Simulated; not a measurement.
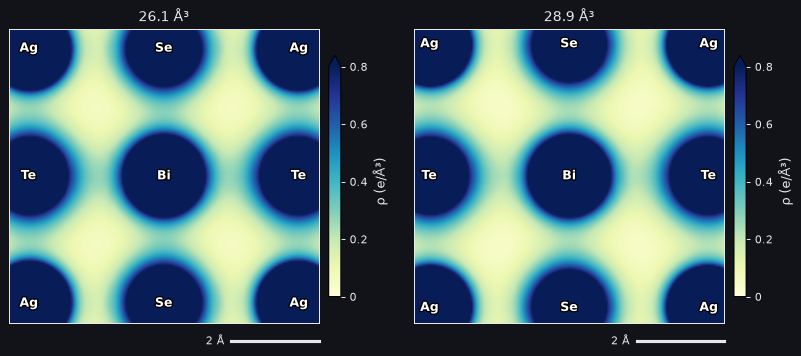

AgBiTeSe. The valence pseudo-density of cells scaled evenly to different volumes (given per atom above each panel), on the (110) plane of each (indices in the axes of the cell below), at one length scale and on one colour scale.

A structure from a database of computed crystals, not necessarily the ambient phase.

Theory: Kohn-Sham DFT of a periodic cell, PBE, built-in PAW.

In a PAW calculation such maps are meaningful between the atoms, not at the nuclei.

The largest cell:

```
Bi Te Ag Se
1.0
     4.25749    0.00000    0.00000
     0.00000    4.25749    0.00000
     0.00000    0.00000    6.37505
Bi Te Ag Se
1 1 1 1
Cartesian
  2.1287 2.1287 3.1875
  2.1287 2.1287 0.0000
  0.0000 0.0000 0.0000
  0.0000 0.0000 3.1875
```

| volume (Å³/atom) | Ag–Te contact in the plane (Å) | ρ at its midpoint (e/Å³) | pressure (GPa) | 
| --- | --- | --- | --- |
| 26.11 | 2.911 | 0.278 | 3.8 | 
| 27.78 | 2.971 | ? | ? | 
| 28.89 | 3.011 | 0.237 | −2.0 | 

> What values belong in the row with question marks?

Over the known rows ln ρ falls by 1.60 per Å of Ag–Te distance (the line through the two), which gives 0.253 e/Å³ at 2.971 Å; the calculation gives 0.252 e/Å³. For the pressure, a straight line in volume between the neighbouring rows gives 0.3 GPa; the calculation gives −0.1, lower because pressure rises ever faster on compression.

Time and hardware: 3 timed runs behind this (PBE single point; inputs of 4 atoms) took 2.3 to 3.3 s of wall time each, on 2 threads of Intel Xeon Platinum 8581C (Emerald Rapids). Launch command: `dft run input.yaml --threads 2 --pin off --max-ram 5120MiB --backend cpu --events-out ev --progress --plain --runs-dir out`. The hosts were shared, and the program was a development build.
